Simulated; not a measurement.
# O_i (4-fold void) in SiO2 (P4_2/mnm), charge −2

Aim: the structure, spin and electronic states of O_i (4-fold void) in SiO2 (P4_2/mnm) with charge −2. The model is a cell of 96 host atoms with 1 O put in.

Program: an electronic-structure code. Level of theory: plane-wave PAW DFT, r2SCAN; relaxation and single points of a defect supercell at fixed charge in a uniform background. Results are calculated unless marked as measured.

## 1. The starting structure

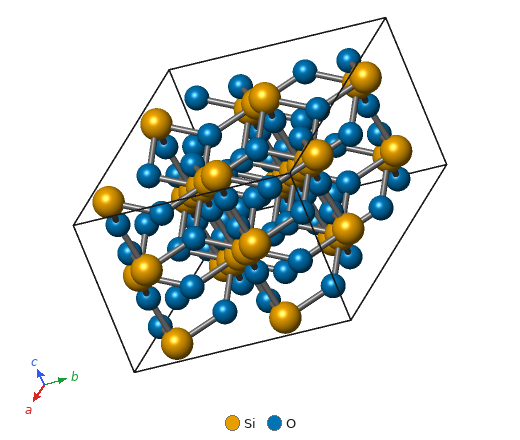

The starting structure, seen slightly off an axis (silicon orange, oxygen blue). Bonds to atoms that aren't drawn are left out.

The cell holds 97 atoms: 32 Si and 65 O. Cell: a = 9.926 Å, b = 9.926 Å, c = 11.836 Å, α = 53.4°, β = 53.4°, γ = 73.2°. It derives from SiO2 (space group P4_2/mnm). Nearest the centre at fractional (0.688, 0.438, 0.562): O97 at 0.00 Å, O68 at 1.66 Å, O89 at 1.66 Å, O83 at 1.66 Å, O70 at 1.66 Å, Si62 at 2.20 Å, Si85 at 2.20 Å, Si52 at 2.20 Å. The cell carries charge −2.

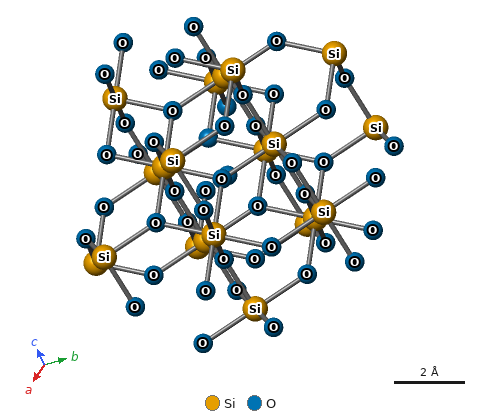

The atoms within 5 Å of the centre.

Screening for the image-charge correction: ε∞ = (3.41, 3.41, 3.58), ε0 = (11.60, 11.60, 9.01), computed on the host (DFPT, PBEsol, on the r2SCAN cell), and a cell off the functional's own equilibrium shifts the ionic part.

The cell's shortest repeat is 9.9 Å.

## 2. Relaxation, r2SCAN

Each atom starts 0.05 Å or so off its site in a random direction: a symmetric start keeps its symmetry, and would miss off-centre moves and Jahn–Teller distortions. Forces are taken at one point at (¼, ¼, ¼). The cell holds 2 electrons more than the neutral one, with a uniform background that keeps it neutral on the whole.

Input file qm2.relax/input.yaml:

```yaml
crystal:
  lattice:
    - [0.0, 8.36959071, 5.3368095]
    - [8.36959071, 0.0, 5.3368095]
    - [8.36959071, 8.36959071, 0.0]
  atoms:
    - { symbol: Si, position: [0.0, 0.0, 0.0] }
    - { symbol: Si, position: [0.25, 0.25, 0.25] }
[... 5 atom lines left out ...]
    - { symbol: O, position: [0.25, 0.25, 0.09694833] }
    - { symbol: O, position: [0.02805167, 0.22194833, 0.375] }
[... 4 atom lines left out ...]
    - { symbol: Si, position: [0.25, 0.25, 0.75] }
[... 1 atom line left out ...]
    - { symbol: Si, position: [0.375, 0.375, 0.875] }
[... 1 atom line left out ...]
    - { symbol: O, position: [0.25, 0.25, 0.90305167] }
[... 3 atom lines left out ...]
    - { symbol: O, position: [0.27805167, 0.47194833, 0.625] }
[... 1 atom line left out ...]
    - { symbol: O, position: [0.47194833, 0.27805167, 0.625] }
[... 2 atom lines left out ...]
    - { symbol: Si, position: [0.125, 0.625, 0.125] }
[... 1 atom line left out ...]
    - { symbol: O, position: [0.0, 0.5, 0.15305167] }
[... 1 atom line left out ...]
    - { symbol: O, position: [0.0, 0.5, 0.34694833] }
[... 1 atom line left out ...]
    - { symbol: O, position: [0.02805167, 0.72194833, 0.375] }
[... 1 atom line left out ...]
    - { symbol: O, position: [0.22194833, 0.52805167, 0.375] }
[... 1 atom line left out ...]
    - { symbol: Si, position: [0.0, 0.5, 0.5] }
[... 3 atom lines left out ...]
    - { symbol: O, position: [0.0, 0.5, 0.65305167] }
[... 5 atom lines left out ...]
    - { symbol: O, position: [0.22194833, 0.52805167, 0.875] }
    - { symbol: O, position: [0.47194833, 0.77805167, 0.625] }
    - { symbol: Si, position: [0.5, 0.0, 0.0] }
[... 2 atom lines left out ...]
    - { symbol: Si, position: [0.875, 0.375, 0.375] }
[... 1 atom line left out ...]
    - { symbol: O, position: [0.75, 0.25, 0.40305167] }
[... 7 atom lines left out ...]
    - { symbol: Si, position: [0.75, 0.25, 0.75] }
    - { symbol: Si, position: [0.625, 0.125, 0.625] }
[... 1 atom line left out ...]
    - { symbol: O, position: [0.5, 0.0, 0.65305167] }
    - { symbol: O, position: [0.75, 0.25, 0.90305167] }
    - { symbol: O, position: [0.5, 0.0, 0.84694833] }
    - { symbol: O, position: [0.75, 0.25, 0.59694833] }
    - { symbol: O, position: [0.52805167, 0.22194833, 0.875] }
    - { symbol: O, position: [0.77805167, 0.47194833, 0.625] }
    - { symbol: O, position: [0.72194833, 0.02805167, 0.875] }
    - { symbol: O, position: [0.97194833, 0.27805167, 0.625] }
[... 1 atom line left out ...]
    - { symbol: Si, position: [0.75, 0.75, 0.25] }
[... 1 atom line left out ...]
    - { symbol: Si, position: [0.875, 0.875, 0.375] }
[... 1 atom line left out ...]
    - { symbol: O, position: [0.75, 0.75, 0.40305167] }
    - { symbol: O, position: [0.5, 0.5, 0.34694833] }
    - { symbol: O, position: [0.75, 0.75, 0.09694833] }
    - { symbol: O, position: [0.52805167, 0.72194833, 0.375] }
    - { symbol: O, position: [0.77805167, 0.97194833, 0.125] }
    - { symbol: O, position: [0.72194833, 0.52805167, 0.375] }
    - { symbol: O, position: [0.97194833, 0.77805167, 0.125] }
    - { symbol: Si, position: [0.5, 0.5, 0.5] }
[... 1 atom line left out ...]
    - { symbol: Si, position: [0.625, 0.625, 0.625] }
[... 1 atom line left out ...]
    - { symbol: O, position: [0.5, 0.5, 0.65305167] }
[... 1 atom line left out ...]
    - { symbol: O, position: [0.5, 0.5, 0.84694833] }
    - { symbol: O, position: [0.75, 0.75, 0.59694833] }
[... 1 atom line left out ...]
    - { symbol: O, position: [0.77805167, 0.97194833, 0.625] }
[... 2 atom lines left out ...]
    - { symbol: O, position: [0.6875, 0.4375, 0.5625] }
  host:
    repeats: [2, 2, 2]
    atoms:
      - { symbol: Si, position: [0.0, 0.0, 0.0] }
      - { symbol: Si, position: [0.5, 0.5, 0.5] }
      # ... 10 more atoms of the perfect host
total_charge: -2
basis:
  ecutwfc: 500
  xc_grid: 2
hamiltonian:
  xc: r2scan
  pseudopotentials: { kind: paw, paw: { folder: soft_1 } }
kpoints:
  mp_grid: { grid: [1, 1, 1], shift: [0.25, 0.25, 0.25] }
scf:
  occupations: { method: fixed }
  max_iter: 80
output:
  forces: true
  charged_corrections:
    epsilon: [3.41, 3.41, 3.58]
    static_epsilon: [11.6, 11.6, 9.01]
    defect_position: [0.6875, 0.4375, 0.5625]
relax:
  f_tol: 0.02
  max_steps: 80
  random_displacement: { amplitude: 0.05, seed: 9888 }
checkpoint:
  write: "../qm2.relax.run"
  compress: false
  write_wavefunctions: true
  write_every: 100000
```

Command:

```console
dft run input.yaml --threads 4 --pin off --max-ram 15073MiB --backend cpu --events-out ev --progress --plain --runs-dir out
```

Numbers of over 12 decimals in the logs are rounded to 6 here.

The program printed:

```text
[... repeated set-up lines and file paths are left out, and long positions are rounded to six places ...]
Engine: dft, aarch64-unknown-linux-gnu
Pseudopotentials: kind: paw
Pseudopotential: Si, paw, valence charge 4, recommended cutoff 500 eV (meta_gga), soft_1/Si.paw
Pseudopotential: O, paw, valence charge 6, recommended cutoff 500 eV (meta_gga), soft_1/O.paw
Functional definition: r2SCAN
  parameter k0 = 0.174
  parameter k1 = 0.065
  parameter a1 = 4.9479
  exchange = r2scan_x(k0 = k0, k1 = k1, a1 = a1)
  correlation = r2scan_c
Crystal: 97 atoms, lattice volume = 747.688 Å³
Basis set: ecut = 500 eV, 18959 PW (Γ), exchange–correlation on 150×150×180 points (8 copies of the dense FFT grid, shifted against one another)
Bands: 357, of which v1, the nominal top of the filled ones, is band 260 counted from 1 (259 counted from 0)
Symmetry: 1 space group operations
k-points: 1
Non-local potential: Si, projectors of the file, l = 0: 2, l = 1: 2, l = 2: 1
Non-local potential: O, projectors of the file, l = 0: 2, l = 1: 2, l = 2: 1
PAW form: soft (Blöchl's): semilocal exchange-correlation on the pseudo side does not see the compensation charge
PAW frozen core: Si, regenerated for the run's functional (the file was generated under x = pbe(κ = 0.804, μ = 0.219515), c = pbe(β = 0.066725))
PAW frozen core: O, regenerated for the run's functional (the file was generated under x = pbe(κ = 0.804, μ = 0.219515), c = pbe(β = 0.066725))
PAW one-centre angular grid: Si, 302 points (default); XC on 160 Gauss nodes
PAW one-centre angular grid: O, 302 points (default); XC on 160 Gauss nodes
Initial density: superposition of atomic densities (chi_scale 0.1, normalization cell, long waves kept (reshape's long-wave potential 0.18 eV rms))
Initial wavefunctions: pseudopotential atomic-orbital guess
Functional: x = r2scan, c = r2scan; τ floored in thin density (d = 2e-4 eV/Å³)
SCF iter   1: F=—  HF=-57478.375818 eV  |F-HF|=—  |Δ(HF+E_count)|=         —  Δρ=1.47e-1  dr2=1.40e2  dr2_τ=1.90e1  ethr=3.10e-3  ⟨swp⟩=5.0  Hψ=1170  notcnv=0  defer=90
preconditioner: auto → Resta (q_TF=auto, 2.568 Å⁻¹)  ε∞=3.2  [insulator: Δε(μ)=1.569 eV  Ē_g=20.898 eV  n_scr=200 (ndim 8)  ℏωp=31.0 eV  f_vac=0.000  ε∞_Penn≈3.2]
SCF iter   2: F=—  HF=-57462.065236 eV  |F-HF|=—  |Δ(HF+E_count)|=    1.63e1  Δρ=8.37e-2  dr2=7.31e1  dr2_τ=6.03e0  ethr=3.10e-3  ⟨swp⟩=5.0  Hψ=848  notcnv=0  defer=91
SCF iter   3: F=—  HF=-57470.456540 eV  |F-HF|=—  |Δ(HF+E_count)|=    8.39e0  Δρ=7.02e-2  dr2=4.12e1  dr2_τ=4.03e0  ethr=3.10e-3  ⟨swp⟩=4.0  Hψ=836  notcnv=0  defer=94
SCF iter   4: F=—  HF=-57464.974794 eV  |F-HF|=—  |Δ(HF+E_count)|=    5.48e0  Δρ=3.99e-2  dr2=1.61e1  dr2_τ=6.22e-1  ethr=3.10e-3  ⟨swp⟩=3.0  Hψ=635  notcnv=0  defer=92
SCF iter   5: F=—  HF=-57464.893911 eV  |F-HF|=—  |Δ(HF+E_count)|=   8.09e-2  Δρ=4.31e-2  dr2=2.28e1  dr2_τ=8.49e-1  ethr=3.10e-3  ⟨swp⟩=4.0  Hψ=578  notcnv=0  defer=93
SCF iter   6: F=—  HF=-57463.511304 eV  |F-HF|=—  |Δ(HF+E_count)|=    1.38e0  Δρ=3.72e-2  dr2=1.11e1  dr2_τ=3.57e-1  ethr=3.10e-3  ⟨swp⟩=2.0  Hψ=371  notcnv=0  defer=95
SCF iter   7: F=—  HF=-57462.843521 eV  |F-HF|=—  |Δ(HF+E_count)|=   6.68e-1  Δρ=1.40e-2  dr2=2.68e0  dr2_τ=1.36e-1  ethr=2.14e-3  ⟨swp⟩=2.0  Hψ=368  notcnv=0  defer=92
SCF iter   8: F=—  HF=-57462.729617 eV  |F-HF|=—  |Δ(HF+E_count)|=   1.14e-1  Δρ=5.46e-3  dr2=1.48e-1  dr2_τ=6.84e-3  ethr=5.16e-4  ⟨swp⟩=2.0  Hψ=273  notcnv=0  defer=90
SCF iter   9: F=—  HF=-57462.746616 eV  |F-HF|=—  |Δ(HF+E_count)|=   1.70e-2  Δρ=1.19e-2  dr2=1.75e0  dr2_τ=6.86e-2  ethr=2.84e-5  ⟨swp⟩=3.0  Hψ=564  notcnv=0  defer=95
SCF iter  10: F=—  HF=-57462.769355 eV  |F-HF|=—  |Δ(HF+E_count)|=   2.27e-2  Δρ=1.11e-2  dr2=1.53e0  dr2_τ=8.10e-2  ethr=2.84e-5  ⟨swp⟩=3.0  Hψ=471  notcnv=0  defer=95
SCF iter  11: F=—  HF=-57462.754313 eV  |F-HF|=—  |Δ(HF+E_count)|=   1.50e-2  Δρ=1.01e-2  dr2=1.25e0  dr2_τ=1.52e-2  ethr=2.84e-5  ⟨swp⟩=2.0  Hψ=366  notcnv=0  defer=95
SCF iter  12: F=—  HF=-57462.723838 eV  |F-HF|=—  |Δ(HF+E_count)|=   3.05e-2  Δρ=4.33e-3  dr2=1.70e-1  dr2_τ=2.22e-3  ethr=2.84e-5  ⟨swp⟩=3.0  Hψ=274  notcnv=0  defer=95
SCF iter  13: F=—  HF=-57462.721168 eV  |F-HF|=—  |Δ(HF+E_count)|=   2.67e-3  Δρ=1.99e-3  dr2=4.25e-2  dr2_τ=9.83e-4  ethr=2.84e-5  ⟨swp⟩=2.0  Hψ=270  notcnv=0  defer=89
SCF iter  14: F=—  HF=-57462.721643 eV  |F-HF|=—  |Δ(HF+E_count)|=   4.75e-4  Δρ=2.91e-3  dr2=8.46e-2  dr2_τ=3.47e-3  ethr=8.18e-6  ⟨swp⟩=2.0  Hψ=273  notcnv=0  defer=94
SCF iter  15: F=—  HF=-57462.721063 eV  |F-HF|=—  |Δ(HF+E_count)|=   5.80e-4  Δρ=1.77e-3  dr2=3.68e-2  dr2_τ=6.50e-4  ethr=8.18e-6  ⟨swp⟩=2.0  Hψ=270  notcnv=0  defer=93
SCF iter  16: F=—  HF=-57462.720613 eV  |F-HF|=—  |Δ(HF+E_count)|=   4.51e-4  Δρ=2.76e-4  dr2=3.42e-4  dr2_τ=6.72e-5  ethr=7.09e-6  ⟨swp⟩=1.0  Hψ=269  notcnv=0  defer=89
SCF iter  17: F=—  HF=-57462.721288 eV  |F-HF|=—  |Δ(HF+E_count)|=   6.75e-4  Δρ=1.91e-4  dr2=2.80e-4  dr2_τ=8.45e-6  ethr=6.58e-8  ⟨swp⟩=2.0  Hψ=359  notcnv=0  defer=88
SCF iter  18: F=—  HF=-57462.721282 eV  |F-HF|=—  |Δ(HF+E_count)|=   5.11e-6  Δρ=5.00e-5  dr2=2.55e-5  dr2_τ=6.14e-7  ethr=5.38e-8  ⟨swp⟩=1.0  Hψ=269  notcnv=0  defer=88
SCF iter  19: F=-57462.721282 eV  HF=-57462.721282 eV  |F-HF|=1.63e-7  |Δ(HF+E_count)|=   3.74e-7  Δρ=5.72e-6  dr2=2.10e-7  dr2_τ=1.50e-8  ethr=1.92e-9  ⟨swp⟩=3.0  Hψ=891  notcnv=0
SCF 1 converged in 19 iterations: F = -57462.721282 eV  dr2 = 2.10e-7
  greatest PAW one-centre occupation: 0.934 electrons in one spin orbital (limit 2), on the O atom at site 96 (counted from 0), in its partial waves of l = 0
relax step   1: F+E_penalty+E_count = -57462.72128189 eV  Δ(F+E_penalty+E_count) = +0.000e0 eV  max|allowed force component| = 1.369e1 eV/Å  Δτ_max = 0.0000 Å  (19 SCF iters, dr2 threshold 1.00e-5 eV, accepted)
[... the SCF cycles and remarks between the steps are left out from here to the last step ...]
relax step   2: F+E_penalty+E_count = -57473.28186346 eV  Δ(F+E_penalty+E_count) = -1.056e1 eV  max|allowed force component| = 8.133e0 eV/Å  Δτ_max = 0.1962 Å  (8 SCF iters, dr2 threshold 1.00e-4 eV, accepted)
relax step   3: F+E_penalty+E_count = -57480.39709548 eV  Δ(F+E_penalty+E_count) = -7.115e0 eV  max|allowed force component| = 2.613e0 eV/Å  Δτ_max = 0.2000 Å  (6 SCF iters, dr2 threshold 1.00e-4 eV, accepted)
relax step   4: F+E_penalty+E_count = -57482.11300464 eV  Δ(F+E_penalty+E_count) = -1.716e0 eV  max|allowed force component| = 9.231e-1 eV/Å  Δτ_max = 0.2000 Å  (6 SCF iters, dr2 threshold 1.00e-4 eV, accepted)
relax step   5: F+E_penalty+E_count = -57482.51467472 eV  Δ(F+E_penalty+E_count) = -4.017e-1 eV  max|allowed force component| = 6.076e-1 eV/Å  Δτ_max = 0.2000 Å  (6 SCF iters, dr2 threshold 8.79e-5 eV, accepted)
relax step   6: F+E_penalty+E_count = -57482.75887250 eV  Δ(F+E_penalty+E_count) = -2.442e-1 eV  max|allowed force component| = 4.838e-1 eV/Å  Δτ_max = 0.2000 Å  (6 SCF iters, dr2 threshold 4.61e-5 eV, accepted)
relax step   7: F+E_penalty+E_count = -57482.92003206 eV  Δ(F+E_penalty+E_count) = -1.612e-1 eV  max|allowed force component| = 3.747e-1 eV/Å  Δτ_max = 0.2000 Å  (6 SCF iters, dr2 threshold 1.00e-4 eV, accepted)
relax step   8: F+E_penalty+E_count = -57482.95157422 eV  Δ(F+E_penalty+E_count) = -3.154e-2 eV  max|allowed force component| = 5.916e-2 eV/Å  Δτ_max = 0.0585 Å  (5 SCF iters, dr2 threshold 8.43e-5 eV, accepted)
SCF iter   1: F=—  HF=-57482.951312 eV  |F-HF|=—  |Δ(HF+E_count)|=         —  Δρ=2.46e-4  dr2=2.76e-4  dr2_τ=2.10e-3  ethr=5.55e-7  ⟨swp⟩=5.0  Hψ=701  notcnv=0  defer=95
SCF iter   2: F=—  HF=-57482.951426 eV  |F-HF|=—  |Δ(HF+E_count)|=   1.14e-4  Δρ=1.33e-4  dr2=7.98e-5  dr2_τ=3.84e-6  ethr=5.31e-8  ⟨swp⟩=2.0  Hψ=565  notcnv=0  defer=95
SCF iter   3: F=—  HF=-57482.952117 eV  |F-HF|=—  |Δ(HF+E_count)|=   6.91e-4  Δρ=3.43e-5  dr2=4.52e-6  dr2_τ=1.20e-6  ethr=1.54e-8  ⟨swp⟩=2.0  Hψ=471  notcnv=0  defer=90
SCF iter   4: F=—  HF=-57482.952117 eV  |F-HF|=—  |Δ(HF+E_count)|=   2.83e-7  Δρ=1.29e-5  dr2=4.69e-7  dr2_τ=6.59e-8  ethr=8.70e-10  ⟨swp⟩=2.0  Hψ=515  notcnv=0  defer=90
SCF iter   5: F=-57482.952117 eV  HF=-57482.952118 eV  |F-HF|=3.35e-8  |Δ(HF+E_count)|=   2.58e-7  Δρ=3.65e-6  dr2=6.33e-8  dr2_τ=1.48e-8  ethr=1.92e-11  ⟨swp⟩=5.0  Hψ=1084  notcnv=0
SCF 9 converged in 5 iterations: F = -57482.952117 eV  dr2 = 6.33e-8
relax step   9: F+E_penalty+E_count = -57482.95211747 eV  Δ(F+E_penalty+E_count) = -5.432e-4 eV  max|allowed force component| = 8.911e-3 eV/Å  Δτ_max = 0.0030 Å  (5 SCF iters, accepted)
NSCF: frozen V_eff on 1 k-points
the band table was solved once a step of the walk had ended and its energy, with any forces and stress, was formed, with the checks that follow a solve (1787 applications of the Hamiltonian). They found nothing against the state; [...]
iter 1 solved again at ethr=1.22e-11 eV; its pass at ethr=3.10e-3 eV (dr2=6.33e-8 eV) is discarded
SCF iter   1: F=—  HF=-57482.952118 eV  |F-HF|=—  |Δ(HF+E_count)|=         —  Δρ=3.65e-6  dr2=6.33e-8  dr2_τ=1.48e-8  ethr=1.22e-11  ⟨swp⟩=1.0  Hψ=992  notcnv=0
SCF iter   2: F=-57482.952117 eV  HF=-57482.952117 eV  |F-HF|=4.85e-9  |Δ(HF+E_count)|=   8.15e-9  Δρ=1.38e-6  dr2=9.46e-9  dr2_τ=7.30e-10  ethr=1.22e-11  ⟨swp⟩=4.0  Hψ=927  notcnv=0
SCF 10 converged in 2 iterations: F = -57482.952117 eV  dr2 = 9.46e-9
NSCF: frozen V_eff on 1 k-points
the band table was solved once a step of the walk had ended and its energy, with any forces and stress, was formed, with the checks that follow a solve (1151 applications of the Hamiltonian). They found nothing against the state; [...]
SCF converged after 2 iterations
Free energy (F): -57482.952117 eV
Harris-Foulkes:  -57482.952117 eV  (|F-HF|=4.85e-9)
Internal energy: -57482.952117 eV  (E = F + TS)
E sigma→0 (E₀):  -57482.952117 eV
Fermi energy:    12.193410 eV
--- Per-component energies (eV) ---
  E_band       = 770.740099
  E_kinetic    = 12937.427680
  E_local      = -19575.332371  (includes V_loc(G=0)·N_el)
  E_nonlocal   = 3994.611529
  E_hartree    = 7243.516603
  E_xc         = -6453.020150
  E_vxc        = -8500.016260  (∫ρ·V_xc dr)
  E_paw        = -27372.588331  (= ΣΔE_a)
  E_vpaw       = -3078.260325  (= ΣTr[D̂ρ^β])
  E_aug_tail   = 0.019997  (compensation charges beyond the density's cutoff)
  E_vtau       = 505.256876  (kinetic-family band-sum trace: ∫τ·v_τ [+ j·A + Jᵃ·Aᵃ] dr)
  E_ewald      = -28253.065042
  E_core_change = -4.522032  (= ΣΔE_core)
  E_smearing   = -0.000000  (= −TS)
  E_closure    = 0.000000  (closes the sum)
  E_deformation_potential = -38.674340  (in the stress; not in F)
  Σ components = -57482.952117   (vs F -57482.952117, Δ=0.00e0)
--- Forces (eV/Å), atoms counted from 1 ---
  atom   1  Si     0.00064395    -0.00011027    -0.00122743
  atom   2  Si     0.00030680    -0.00071194     0.00096944
  [... 49 atoms left out ...]
  atom  52  Si     0.00015762     0.00073467    -0.00125897
  [... 9 atoms left out ...]
  atom  62  Si     0.00077463    -0.00658084     0.00317395
  [... 5 atoms left out ...]
  atom  68  O     -0.00178342     0.00105657     0.00027126
  atom  69  O     -0.00058161    -0.00017988    -0.00231464
  atom  70  O     -0.00251838     0.00184660     0.00248050
  [... 12 atoms left out ...]
  atom  83  O     -0.00055775     0.00152085    -0.00142473
  [... 1 atom left out ...]
  atom  85  Si     0.00190572    -0.00066828    -0.00016840
  [... 1 atom left out ...]
  atom  87  Si     0.00886706    -0.00417568    -0.00071156
  [... 1 atom left out ...]
  atom  89  O     -0.00085848    -0.00275733     0.00075885
  [... 7 atoms left out ...]
  atom  97  O     -0.00713686     0.00330214    -0.00332705
  max |Σ_I F_I| component: 3.31e-3 eV/Å
--- Charged-cell corrections in eV (Makov–Payne, q = -2.000 e, ε = [11.600, 11.600, 9.010]) ---
  F (periodic)     = -57482.952117  (uncorrected; the corrections below are reported, never added to it)
  E_corr1          = +0.859523  (monopole, q²α_M/2ε̄L, of the cell on which ε is isotropic)
  F Makov-Payne    = -57482.092594  (F + E_corr1; no measured alignment; for a localised charge, not one spread in a band: unchecked)
  no potential alignment in this run, which stands beside a crystal: run the host's input off dft write-host-input, and read the two finished runs by dft place-levels (neither reads a slab, a wire or a sheet, whose cell leaves a vacuum)
--- Band table (eV) ---
  k-point 0: bands = ["-13.3135", "-12.6102", "-12.4065", "-12.3911", [... 349 left out ...] "24.1061", "24.1314", "24.1849", "24.2362"]
--- Relaxed structure (9 steps of the walk, 9 accepted, 0 SCFs on fresh bases) ---
  F+E_penalty+E_count = -57482.95211747 eV   max|allowed force component| = 8.911e-3 eV/Å
  atoms:
    - { symbol: Si, position: [-0.000770, -0.000434, -3.541269609269051e-5] }
    - { symbol: Si, position: [0.249640, 0.249997, 0.247815] }
    [... 49 atoms left out ...]
    - { symbol: Si, position: [0.873236, 0.371256, 0.378019] }
    [... 9 atoms left out ...]
    - { symbol: Si, position: [0.743096, 0.245641, 0.743381] }
    [... 5 atoms left out ...]
    - { symbol: O, position: [0.764977, 0.217081, 0.593942] }
    - { symbol: O, position: [0.517158, 0.211124, 0.883408] }
    - { symbol: O, position: [0.827235, 0.542213, 0.631081] }
    [... 12 atoms left out ...]
    - { symbol: O, position: [0.720171, 0.526325, 0.371048] }
    [... 1 atom left out ...]
    - { symbol: Si, position: [0.499988, 0.499066, 0.504826] }
    [... 1 atom left out ...]
    - { symbol: Si, position: [0.656722, 0.592503, 0.623878] }
    [... 1 atom left out ...]
    - { symbol: O, position: [0.470710, 0.516863, 0.656480] }
    [... 7 atoms left out ...]
    - { symbol: O, position: [0.707028, 0.421981, 0.616711] }
```

Wall time 3.3 min (4 threads of Arm Neoverse V2, shared host); peak memory 2.4 GiB.

(Continued in part 2 of 2.)

[Logs are printed without paths, hosts, clocks, repeated set-up lines and the standing remarks that a program may print on its own settings, such as how far it seeks lower states.]

[Hosts, paths, dates, database ids (printed as entryN), source tags and the programs' standing remarks are cut or masked in the printed files.]

[A defect's name tells the site on which it was built; relaxed atoms can leave that site.]

[For some hosts the program warned that the k-mesh of the response run may be too coarse for force constants and the static dielectric constant; such warnings are not shown here.]
